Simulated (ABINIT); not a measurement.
# The band structure of TlBr

TlBr, cubic, space group Pm3̄m (No. 221), a = 3.980 Å. The plot shows bands taken from a PBE calculation by ABINIT (a plane-wave cutoff of 925 eV). Dots are the computed points. Zero is the top of the valence band.

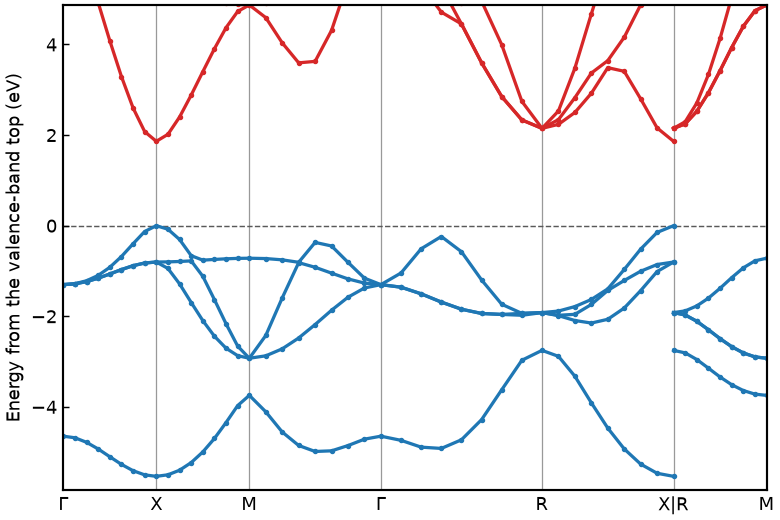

**Where on the path is the highest filled state?** At X.

**Where is the bottom of the conduction band?** At X.

**Is the gap on this path direct, and how large is it?** Direct, 1.86 eV.

PBE as a rule gives too small a gap, so the measured one is probably larger. The run leaves out spin–orbit coupling, which for Tl splits and shifts bands noticeably.

Measured cost of this study's runs, whether or not they are used above (ABINIT, PBE, TlBr, 2 atoms, cutoff 34 Ha), all on 4 MPI ranks of Arm Neoverse V1, shared host:

| run | k-mesh | wall time |
| --- | --- | --- |
| SCF | 6×6×6 | 19 s |
| bands | – | 23 s |

Each time is that of one step. Some steps read the files of earlier runs, which need not all be listed here.
